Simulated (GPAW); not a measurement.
# Collinear magnetic orders of BaFeO3 with GPAW, part 2 of 2

Aim: find out whether BaFeO3 carries moments, and which collinear order costs least.

GPAW 26.7.0; PBE with U = 4.5 eV on Fe d; plane waves with GPAW's PAW setups, scalar-relativistic.

So far, largest spin moment in the augmentation sphere (μB): step 2 (run 1 (ferro +)) 3.92.

## 3. Order 2, typed as antiferro q=(1/2,1/2,1/2) +-

Reversing part of the moments tests the sign of the couplings between them.

This order needs a doubled cell of 10 atoms. Its mesh is chosen so that both cells sample the same points.

Contents of order2.py:

```python
import json
import numpy as np
from ase import Atoms
from ase.parallel import paropen, parprint
from gpaw import GPAW

atoms = Atoms(['Ba', 'Ba', 'Fe', 'Fe', 'O', 'O', 'O', 'O', 'O', 'O'],
    cell=[[7.90313335, 0.0, 0.0],
         [3.95156667, 3.95156667, 0.0],
         [3.95156667, 0.0, 3.95156667]],
    scaled_positions=[[0.0, 0.0, 0.0],
         [0.5, 0.0, 0.0],
         [0.75, 0.5, 0.5],
         [0.25, 0.5, 0.5],
         [0.5, 0.5, 0.5],
         [0.0, 0.5, 0.5],
         [0.0, 0.0, 0.5],
         [0.5, 0.0, 0.5],
         [0.0, 0.5, 0.0],
         [0.5, 0.5, 0.0]],
    pbc=True,
    magmoms=[0.0, 0.0, 4.0, -4.0, 0.0, 0.0, 0.0, 0.0, 0.0, 0.0])
atoms.calc = GPAW(mode={'name': 'pw', 'ecut': 700},
    xc='PBE',
    kpts={'size': (3, 6, 6), 'gamma': True},
    occupations={'name': 'fermi-dirac', 'width': 0.05},
    convergence={'density': 1e-05, 'energy': 1e-05},
    maxiter=200,
    setups={'Fe': ':d,4.5'},
    symmetry={'tolerance': 1e-4},
    txt='order2.txt')
e = atoms.get_potential_energy(force_consistent=True)
res = {'free_energy': e, 'energy_sigma0': atoms.get_potential_energy(), 'fermi_energy': atoms.calc.get_fermi_level()}
res['moments'] = atoms.get_magnetic_moments().tolist()
res['total'] = atoms.get_magnetic_moment()
parprint('site moments (muB):', np.round(res['moments'], 3))
parprint(f"total moment: {res['total']:.3f} muB")
parprint(f'free energy: {e:.6f} eV')
atoms.calc.write('order2.gpw')
with paropen('results.json', 'w') as f:
    json.dump(res, f)
```

The run is started by

```
OMP_NUM_THREADS=1 mpirun -n 4 gpaw python order2.py > order2.log
```

Numbers of over 12 decimals in the logs are rounded to 6 here.

Output:

```text
UserWarning: Initial realspace grid (49,35,35) inconsistent with symmetries.
UserWarning: Initial realspace grid (49,35,35) inconsistent with symmetries.
UserWarning: Initial realspace grid (49,35,35) inconsistent with symmetries.
UserWarning: Initial realspace grid (49,35,35) inconsistent with symmetries.
UserWarning: Using symmetrized grid: (49,49,49).

UserWarning: Using symmetrized grid: (49,49,49).

UserWarning: Using symmetrized grid: (49,49,49).

UserWarning: Using symmetrized grid: (49,49,49).

site moments (muB): [ 0.     0.     3.916 -3.916  0.     0.     0.     0.     0.     0.   ]
total moment: 0.000 muB
free energy: -67.490983 eV

--- order2.txt ---
Input parameters:
  mode=PW(ecut=700),
  convergence={'density': 1e-05, 'energy': 1e-05},
  kpts=MonkhorstPack(size=(3, 6, 6), gamma=True),
  maxiter=200,
  occupations=Occupations(name='fermi-dirac', width=0.05),
  setups={'Fe': ':d,4.5'},
  symmetry=Symmetry(tolerance=0.0001),
  xc=XC(name='PBE')

Diagonalizing LCAO Hamiltonian
Converting LCAO to pw mode

                  O    Fe   O    Fe
            O         O
             O         O
       Ba        Ba

Atoms  # Å, Bohr magnetons
|   | symbol |        x |        y |        z |    initial magnetic moments |
|---|--------|----------|----------|----------|-----------------------------|
| 0 |     Ba | 0.000000 | 0.000000 | 0.000000 | ( 0.0000,  0.0000,  0.0000) |
| 1 |     Ba | 3.951567 | 0.000000 | 0.000000 | ( 0.0000,  0.0000,  0.0000) |
| 2 |     Fe | 9.878917 | 1.975783 | 1.975783 | ( 0.0000,  0.0000,  4.0000) |
| 3 |     Fe | 5.927350 | 1.975783 | 1.975783 | ( 0.0000,  0.0000, -4.0000) |
| 4 |      O | 7.903133 | 1.975783 | 1.975783 | ( 0.0000,  0.0000,  0.0000) |
| 5 |      O | 3.951567 | 1.975783 | 1.975783 | ( 0.0000,  0.0000,  0.0000) |
| 6 |      O | 1.975783 | 0.000000 | 1.975783 | ( 0.0000,  0.0000,  0.0000) |
| 7 |      O | 5.927350 | 0.000000 | 1.975783 | ( 0.0000,  0.0000,  0.0000) |
| 8 |      O | 1.975783 | 1.975783 | 0.000000 | ( 0.0000,  0.0000,  0.0000) |
| 9 |      O | 5.927350 | 1.975783 | 0.000000 | ( 0.0000,  0.0000,  0.0000) |

Unit cell  # Å
| periodic |        x |        y |        z |  lengths |    angles |
|----------|----------|----------|----------|----------|-----------|
|      yes | 7.903133 | 0.000000 | 0.000000 | 7.903133 | 60.000000 |
|      yes | 3.951567 | 3.951567 | 0.000000 | 5.588359 | 45.000000 |
|      yes | 3.951567 | 0.000000 | 3.951567 | 5.588359 | 45.000000 |

Number of symmetries: 8

BZ-sampling:
  Number of BZ points: 108
  Number of IBZ points: 20

  Monkhorst-Pack size: [3, 6, 6]
  Monkhorst-Pack shift: [0.0, 0.083333, 0.083333]

Plane wave coefficients: 5218
Cutoff: 700.0 eV

Spin-components: 2 (collinear spins)
Bands:           48
Projectors:      54
Spin-degeneracy: 1
Datatype:        complex128

Parallelization:
  kpt:    4
  domain: 1
  band:   1

Density:
  Valence electrons: 72.0
  Components: 2
  Grid points: [49 49 49]
  Charge: 0.0  # |e|

Potential:
  Grid points: [49 49 49]

[... setups left out ...]
Reference energy: -524039.708029  # eV

eigensolver:
  PPCG
  Converge bands: occupied
  niter=2

density mixing:
  MSR1-Mixer
  Pratt-step length: 0.05
  Maximum mixing coefficient: 0.75
  Old densities: 10
  SVD Regularization: 0.005
  Good broyden scale: 1.0
  Trust region scale: 1.0
  Backstep threshold: 4.0
  History deletion threshold: 6.0
  Fourier metric: weight=20.0, sigma=0.015

occupation numbers:
  Fermi-Dirac:
    width: 0.0500  # eV

poisson solver:
  ecut: 5600.0  # eV

xc functional:
  name: PBE with 2 nearest neighbor stencil

convergence criteria:
- Maximum integral of absolute [dens]ity change: 1e-05 electrons / valence electron
- Maximum [total energy] change in last 3 cyles: 1e-05 eV / valence electron
- Maximum integral of absolute [eigenst]ate change: 4e-08 eV^2 / valence electron
maximum number of iterations: 200

SCF iterations
|iter     |      energy | eigst |  dens |  magmom |
|---------|-------------|-------|-------|---------|
|iter:   1|       0s |  -75.536843 | +0.25 |       |  -0.0000|
|iter:   2|      13s |  -71.994476 | -0.98 | -0.81 |  +0.0000|
|iter:   3|      25s |  -67.367741 | -0.45 | -0.88 |  -0.0000|
|iter:   4|      37s |  -67.306614 | -1.71 | -1.26 |  -0.0000|
|iter:   5|      50s |  -67.406667 | -2.16 | -1.42 |  -0.0000|
|iter:   6|      62s |  -67.458668 | -2.82 | -1.73 |  +0.0000|
|iter:   7|      75s |  -67.463077 | -3.84 | -2.45 |  -0.0000|
|iter:   8|      87s |  -67.463795 | -4.19 | -2.91 |  +0.0000|
|iter:   9|     100s |  -67.463738c| -4.56 | -2.93 |  +0.0000|
|iter:  10|     112s |  -67.463812c| -5.86 | -3.56 |  -0.0000|
|iter:  11|     124s |  -67.463818c| -6.68 | -3.94 |  +0.0000|
|iter:  12|     137s |  -67.463826c| -7.49c| -4.47 |  -0.0000|
|iter:  13|     143s |  -67.463830c| -7.92c| -5.01c|  +0.0000|

Converged in 13 steps
Energy contributions relative to reference atoms: (reference = -524039.708029)

Energy contributions:
  Kinetic:         100.582814
  Coulomb:         -89.679392
  Zero:              1.304785
  External:          0.000000
  Xc:              -79.644883
  Entropy:          -0.054307
  Spinorbit:         0.000000
  ----------------------------
  Free energy:     -67.490983
  Extrapolated:    -67.463830

dipole moment: (-254.454172, -70.019059, -70.019059)  # |e|*Ang

Total magnetic moment: (0.000000, 0.000000, 0.000000)

Local magnetic moments
|        x |        y |         z |
|----------|----------|-----------|
| 0.000000 | 0.000000 |  0.000000 |  # Ba   0
| 0.000000 | 0.000000 |  0.000000 |  # Ba   1
| 0.000000 | 0.000000 |  3.915927 |  # Fe   2
| 0.000000 | 0.000000 | -3.915927 |  # Fe   3
| 0.000000 | 0.000000 |  0.000000 |  # O    4
| 0.000000 | 0.000000 |  0.000000 |  # O    5
| 0.000000 | 0.000000 |  0.000000 |  # O    6
| 0.000000 | 0.000000 |  0.000000 |  # O    7
| 0.000000 | 0.000000 |  0.000000 |  # O    8
| 0.000000 | 0.000000 |  0.000000 |  # O    9

Fermi level: 7.574
Eigenvalues  # (at kpt = [0.000, 0.000, 0.000])
| band index |      eig [eV] | occ [0-1] |      eig [eV] | occ [0-1] |
|------------|---------------|-----------|---------------|-----------|
|          0 |       -16.887 |     1.000 |       -16.887 |     1.000 |
|        ... |               |           |               |           |
|         26 |         6.455 |     1.000 |         6.455 |     1.000 |
|         27 |         6.455 |     1.000 |         6.455 |     1.000 |
|         28 |         6.506 |     1.000 |         6.506 |     1.000 |
|         29 |         6.506 |     1.000 |         6.506 |     1.000 |
|         30 |         6.506 |     1.000 |         6.506 |     1.000 |
|         31 |         7.463 |     0.902 |         7.463 |     0.902 |
|         32 |         7.463 |     0.902 |         7.463 |     0.902 |
|         33 |         7.463 |     0.902 |         7.463 |     0.902 |
|         34 |         7.615 |     0.305 |         7.615 |     0.305 |
|         35 |         7.615 |     0.305 |         7.615 |     0.305 |
|         36 |         7.615 |     0.304 |         7.615 |     0.304 |
|         37 |        10.639 |     0.000 |        10.639 |     0.000 |
|         38 |        10.639 |     0.000 |        10.639 |     0.000 |
|         39 |        10.639 |     0.000 |        10.639 |     0.000 |
|         40 |        12.196 |     0.000 |        12.196 |     0.000 |
|         41 |        12.196 |     0.000 |        12.196 |     0.000 |
|        ... |               |           |               |           |
|         47 |        14.924 |     0.000 |        14.924 |     0.000 |

No gap
No difference between direct/indirect transitions
```

Elapsed: 2.9 min, on 4 MPI ranks of Intel Xeon Platinum 8259CL at 2.50GHz (Skylake/Cascade Lake), shared host; peak memory 2.3 GiB.

Spin moment in the augmentation sphere by atom:

```tsv
atom	spin moment in the augmentation sphere (μB)
Ba1	0.00
Ba2	0.00
Fe3	3.92
Fe4	-3.92
O5	0.00
O6	0.00
O7	0.00
O8	0.00
O9	0.00
O10	0.00
```

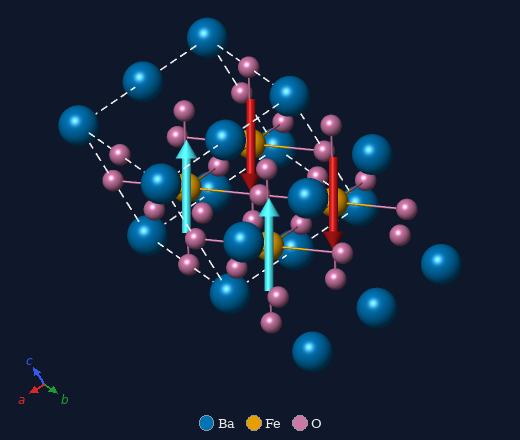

Spin moment in the augmentation sphere as arrows, the longest 3.92 μB. Up and down stand for the sign. Arrows give size and sign along the axis of quantisation, drawn up and down the page. The two directions have two colours. 1×2×1 cells are drawn. Some periodic images of atoms are drawn too.

Read from the output:

```
magnetization : 0 μB
final state   : antiferromagnetic
```

It lies 228 meV a seeded atom over the first start, and its largest moment is 3.92 μB against 3.92 μB.

## 4. Run 3 (antiferro q=(0,1/2,1/2) +-)

Another pattern of signs weighs the neighbour shells otherwise.

This order needs a doubled cell of 10 atoms. Its mesh is chosen so that both cells sample the same points.

Contents of order3.py:

```python
import json
import numpy as np
from ase import Atoms
from ase.parallel import paropen, parprint
from gpaw import GPAW

atoms = Atoms(['Ba', 'Ba', 'Fe', 'Fe', 'O', 'O', 'O', 'O', 'O', 'O'],
    cell=[[3.95156667, 0.0, 0.0],
         [0.0, 7.90313335, 0.0],
         [0.0, 3.95156667, 3.95156667]],
    scaled_positions=[[0.0, 0.0, 0.0],
         [0.0, 0.5, 0.0],
         [0.5, 0.0, 0.5],
         [0.5, 0.5, 0.5],
         [0.0, 0.0, 0.5],
         [0.0, 0.5, 0.5],
         [0.5, 0.75, 0.5],
         [0.5, 0.25, 0.5],
         [0.5, 0.25, 0.0],
         [0.5, 0.75, 0.0]],
    pbc=True,
    magmoms=[0.0, 0.0, 4.0, -4.0, 0.0, 0.0, 0.0, 0.0, 0.0, 0.0])
atoms.calc = GPAW(mode={'name': 'pw', 'ecut': 700},
    xc='PBE',
    kpts={'size': (6, 3, 6), 'gamma': True},
    occupations={'name': 'fermi-dirac', 'width': 0.05},
    convergence={'density': 1e-05, 'energy': 1e-05},
    maxiter=200,
    setups={'Fe': ':d,4.5'},
    symmetry={'tolerance': 1e-4},
    txt='order3.txt')
e = atoms.get_potential_energy(force_consistent=True)
res = {'free_energy': e, 'energy_sigma0': atoms.get_potential_energy(), 'fermi_energy': atoms.calc.get_fermi_level()}
res['moments'] = atoms.get_magnetic_moments().tolist()
res['total'] = atoms.get_magnetic_moment()
parprint('site moments (muB):', np.round(res['moments'], 3))
parprint(f"total moment: {res['total']:.3f} muB")
parprint(f'free energy: {e:.6f} eV')
atoms.calc.write('order3.gpw')
with paropen('results.json', 'w') as f:
    json.dump(res, f)
```

The run is started by

```
OMP_NUM_THREADS=1 mpirun -n 4 gpaw python order3.py > order3.log
```

Output:

```text
site moments (muB): [ 0.    -0.     3.902 -3.902  0.059 -0.059  0.     0.     0.     0.   ]
total moment: 0.000 muB
free energy: -67.668144 eV

--- order3.txt ---
Input parameters:
  mode=PW(ecut=700),
  convergence={'density': 1e-05, 'energy': 1e-05},
  kpts=MonkhorstPack(size=(6, 3, 6), gamma=True),
  maxiter=200,
  occupations=Occupations(name='fermi-dirac', width=0.05),
  setups={'Fe': ':d,4.5'},
[...]
|         32 |         6.752 |     1.000 |         6.752 |     1.000 |
[...]
|         42 |        12.964 |     0.000 |        12.964 |     0.000 |
|         43 |        12.973 |     0.000 |        12.973 |     0.000 |
|         44 |        14.910 |     0.000 |        14.910 |     0.000 |
|        ... |               |           |               |           |
|         47 |        16.235 |     0.000 |        16.235 |     0.000 |

No gap
No difference between direct/indirect transitions

[key lines of the parts left out:]
Free energy:     -67.668144
Converged in 17 steps
dipole moment: (-70.017462, -159.608258, -70.016621)  # |e|*Ang
Fermi level: 7.596
```

Wall time 2.8 min (4 MPI ranks); peak memory 1.5 GiB.

Spin moment in the augmentation sphere by atom:

```tsv
atom	spin moment in the augmentation sphere (μB)
Ba1	0.00
Ba2	0.00
Fe3	3.90
Fe4	-3.90
O5	0.06
O6	-0.06
O7	0.00
O8	0.00
O9	0.00
O10	0.00
```

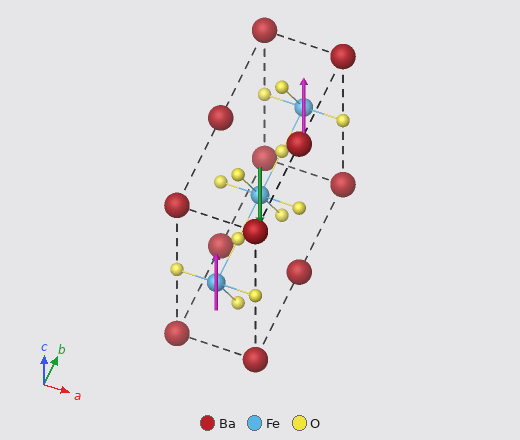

Spin moment in the augmentation sphere as arrows, the longest 3.90 μB. Up and down stand for the sign. Arrows give size and sign along the axis of quantisation, drawn up and down the page. The two directions have two colours. Some periodic images of atoms are drawn too.

Numbers from this step:

| Quantity | Value |
| --- | --- |
| magnetization | 0 μB |
| final state | antiferromagnetic |

It lies 139 meV a seeded atom over the first start, and its largest moment is 3.90 μB against 3.92 μB.

## 5. Start 4: antiferro q=(0,0,1/2) +-

Another pattern of signs weighs the neighbour shells otherwise.

The cell is doubled to 10 atoms to hold this order. Its mesh is chosen so that both cells sample the same points.

Contents of order4.py:

```python
import json
import numpy as np
from ase import Atoms
from ase.parallel import paropen, parprint
from gpaw import GPAW

atoms = Atoms(['Ba', 'Ba', 'Fe', 'Fe', 'O', 'O', 'O', 'O', 'O', 'O'],
    cell=[[3.95156667, 0.0, 0.0],
         [0.0, 3.95156667, 0.0],
         [0.0, 0.0, 7.90313335]],
    scaled_positions=[[0.0, 0.0, 0.0],
         [0.0, 0.0, 0.5],
         [0.5, 0.5, 0.25],
         [0.5, 0.5, 0.75],
         [0.0, 0.5, 0.25],
         [0.0, 0.5, 0.75],
         [0.5, 0.0, 0.25],
         [0.5, 0.0, 0.75],
         [0.5, 0.5, 0.0],
         [0.5, 0.5, 0.5]],
    pbc=True,
    magmoms=[0.0, 0.0, 4.0, -4.0, 0.0, 0.0, 0.0, 0.0, 0.0, 0.0])
atoms.calc = GPAW(mode={'name': 'pw', 'ecut': 700},
    xc='PBE',
    kpts={'size': (6, 6, 3), 'gamma': True},
    occupations={'name': 'fermi-dirac', 'width': 0.05},
    convergence={'density': 1e-05, 'energy': 1e-05},
    maxiter=200,
    setups={'Fe': ':d,4.5'},
    symmetry={'tolerance': 1e-4},
    txt='order4.txt')
e = atoms.get_potential_energy(force_consistent=True)
res = {'free_energy': e, 'energy_sigma0': atoms.get_potential_energy(), 'fermi_energy': atoms.calc.get_fermi_level()}
res['moments'] = atoms.get_magnetic_moments().tolist()
res['total'] = atoms.get_magnetic_moment()
parprint('site moments (muB):', np.round(res['moments'], 3))
parprint(f"total moment: {res['total']:.3f} muB")
parprint(f'free energy: {e:.6f} eV')
atoms.calc.write('order4.gpw')
with paropen('results.json', 'w') as f:
    json.dump(res, f)
```

The run is started by

```
OMP_NUM_THREADS=1 mpirun -n 4 gpaw python order4.py > order4.log
```

Output:

```text
site moments (muB): [-0.   -0.    3.9  -3.9   0.05 -0.05  0.05 -0.05  0.    0.  ]
total moment: 0.000 muB
free energy: -67.787603 eV

--- order4.txt ---
Input parameters:
  mode=PW(ecut=700),
  convergence={'density': 1e-05, 'energy': 1e-05},
  kpts=MonkhorstPack(size=(6, 6, 3), gamma=True),
  maxiter=200,
  occupations=Occupations(name='fermi-dirac', width=0.05),
  setups={'Fe': ':d,4.5'},
[...]
|         32 |         6.704 |     1.000 |         6.704 |     1.000 |
[...]
|         42 |        12.988 |     0.000 |        12.988 |     0.000 |
|         43 |        12.988 |     0.000 |        12.988 |     0.000 |
|         44 |        14.890 |     0.000 |        14.890 |     0.000 |
|        ... |               |           |               |           |
|         47 |        16.143 |     0.000 |        16.143 |     0.000 |

No gap
No difference between direct/indirect transitions

[key lines of the parts left out:]
Free energy:     -67.787603
Converged in 15 steps
dipole moment: (-70.014589, -70.014589, -70.017016)  # |e|*Ang
Fermi level: 7.658
```

Wall time 64 s (4 MPI ranks); peak memory 1.2 GiB.

Read from the output:

* magnetization: 0 μB
* final state: antiferromagnetic
* largest moment: 3.900 μB

It lies 79.7 meV a seeded atom over the first start, and its largest moment is 3.90 μB against 3.92 μB.

## 6. Order 5, typed as no spin polarisation

This run holds no moments, which gives a state to set the others against.

Contents of nospin.py:

```python
import json
import numpy as np
from ase import Atoms
from ase.parallel import paropen, parprint
from gpaw import GPAW

atoms = Atoms(['Ba', 'Fe', 'O', 'O', 'O'],
    cell=[[3.95156667, 0.0, 0.0],
         [0.0, 3.95156667, 0.0],
         [0.0, 0.0, 3.95156667]],
    scaled_positions=[[0.0, 0.0, 0.0],
         [0.5, 0.5, 0.5],
         [0.0, 0.5, 0.5],
         [0.5, 0.0, 0.5],
         [0.5, 0.5, 0.0]],
    pbc=True)
atoms.calc = GPAW(mode={'name': 'pw', 'ecut': 700},
    xc='PBE',
    kpts={'size': (6, 6, 6), 'gamma': True},
    occupations={'name': 'fermi-dirac', 'width': 0.05},
    convergence={'density': 1e-05, 'energy': 1e-05},
    maxiter=200,
    setups={'Fe': ':d,4.5'},
    symmetry={'tolerance': 1e-4},
    txt='nospin.txt')
e = atoms.get_potential_energy(force_consistent=True)
res = {'free_energy': e, 'energy_sigma0': atoms.get_potential_energy(), 'fermi_energy': atoms.calc.get_fermi_level()}
parprint(f'free energy: {e:.6f} eV')
atoms.calc.write('nospin.gpw')
with paropen('results.json', 'w') as f:
    json.dump(res, f)
```

The run is started by

```
OMP_NUM_THREADS=1 mpirun -n 4 gpaw python nospin.py > nospin.log
```

Output:

```text
free energy: -30.868026 eV

--- nospin.txt ---
Input parameters:
  mode=PW(ecut=700),
  convergence={'density': 1e-05, 'energy': 1e-05},
  kpts=MonkhorstPack(size=(6, 6, 6), gamma=True),
  maxiter=200,
  occupations=Occupations(name='fermi-dirac', width=0.05),
  setups={'Fe': ':d,4.5'},
  symmetry=Symmetry(tolerance=0.0001),
  xc=XC(name='PBE')

Diagonalizing LCAO Hamiltonian
Converting LCAO to pw mode
   .---------.
[...]
|          0 |       -17.263 |     2.000 |
|        ... |               |           |
|         11 |         5.423 |     2.000 |
|         12 |         5.423 |     2.000 |
|         13 |         6.273 |     2.000 |
|         14 |         6.273 |     2.000 |
[...]
|         22 |        12.671 |     0.000 |
|         23 |        14.939 |     0.000 |
|         24 |        15.831 |     0.000 |
|         25 |        15.831 |     0.000 |

No gap
No difference between direct/indirect transitions

[key lines of the parts left out:]
Free energy:     -30.868026
Converged in 12 steps
dipole moment: (-35.009162, -35.009162, -35.009162)  # |e|*Ang
Fermi level: 7.403
```

It took 12 s on 4 MPI ranks; peak memory 0.78 GiB; 49 s of CPU time.

Numbers from this step:

```
final state : non-magnetic (no spin polarisation)
```

It lies 3105 meV a seeded atom over the first start.

## 7. Energies of the orders

These are free energies at a smearing of 0.05 eV, so its entropy term is in the differences. They are divided by the number of seeded atoms, so that cells of unlike size compare. Wavevectors q in the names are fractions of the reciprocal vectors of the first run's cell.

Orders:

```tsv
start	final state	typed order kept	energy over the lowest (meV a seeded atom)	largest site moment (μB)	net moment (μB a primitive cell)	mesh matched	CPU time (s)
ferro +	ferromagnetic	yes	0	3.922	4.117	yes	80.85
antiferro q=(1/2,1/2,1/2) +-	antiferromagnetic	yes	228	3.916	0	yes	692.3
antiferro q=(0,1/2,1/2) +-	antiferromagnetic	yes	139.4	3.902	0	yes	675.1
antiferro q=(0,0,1/2) +-	antiferromagnetic	yes	79.66	3.9	0	yes	256.7
no spin polarisation	non-magnetic	-	3105	0	0	yes	48.75
```

## 8. Summary of results

```
lowest state found                      : ferromagnetic (typed ferro +)
largest site moment                     : 3.92 μB
next state                              : antiferromagnetic, 79.7 meV a seeded atom higher
run without spin seeds, over the lowest : 3105 meV a seeded atom
```

What this shows: The lowest state found is ferromagnetic, reached from the start ferro +, with moments up to 3.92 μB. The next state costs 80 meV a seeded atom. Under a U a spinless open shell is left with part-filled orbitals, which the U penalises, so its energy is no clean measure of what the moments gain. This is the lowest of 5 finished starts, no proof of the ground state. The net moment is no whole number, as in a metal, where a U can create or inflate moments that the crystal lacks.

[Logs and program files are shortened in this print: banners, set-up blocks, solver, clock and traceback lines can be left out without a mark of their own.]

[Logs are printed without paths, hosts, clocks, repeated set-up lines and the standing remarks that a program may print on its own settings, such as how far it seeks lower states.]

[Hosts, paths, dates, database ids (printed as entryN), source tags and the programs' standing remarks are cut or masked in the printed files.]

[Where a cell is said to come from a database of computed structures, the database is the Materials Project.]
